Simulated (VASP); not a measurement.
# Sr₂MoO₄: density of states

Sr₂MoO₄, tetragonal, space group I4/mmm (No. 139); a = 3.880 Å and c = 12.839 Å. Computed with PBEsol in VASP (9 × 9 × 9 k-points). The cell was relaxed with PBEsol. Zero is the Fermi level.

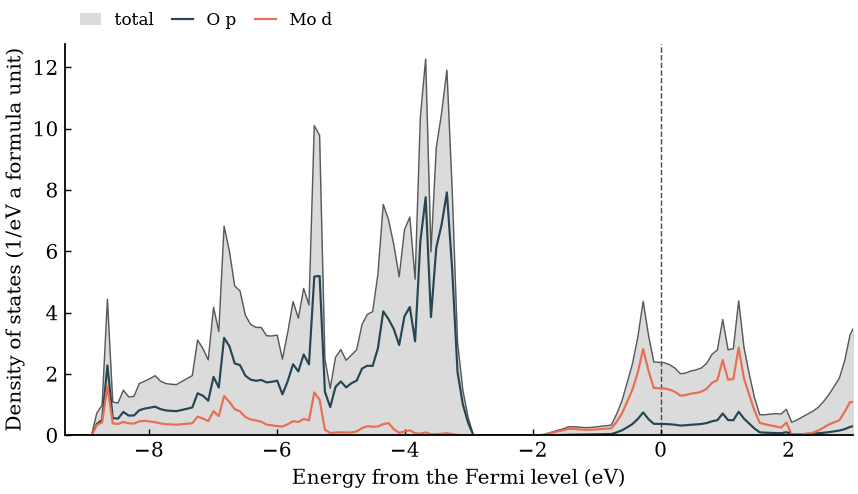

At the Fermi level there are 2.4 states per eV and formula unit; within 0.3 eV of it the states are mostly Mo d (about 65 %), then O p (15 %). That is more than the 1.0 that the 2 eV below average. From about −1.8 eV up to zero the filled states follow one another without a break and hold 2 electrons a formula unit; taken together they are mostly Mo d (about 65 %), then O p (15 %). The next group, from −8.8 to −3.0 eV, holds 24 electrons: mostly O p (about 55 %). The run's other 32 electrons a formula unit lie deeper. The curves by orbital and the shares of the total count only what lies inside spheres round the atoms; the rest lies between them. Spin–orbit coupling isn't included.

Measured cost: 96 s on 4 MPI ranks of AMD EPYC 7R13 (Zen 3), shared host (VASP, SCF and DOS, PBEsol, Sr2MoO4, 7 atoms, k-mesh 9×9×9, cutoff 520 eV).
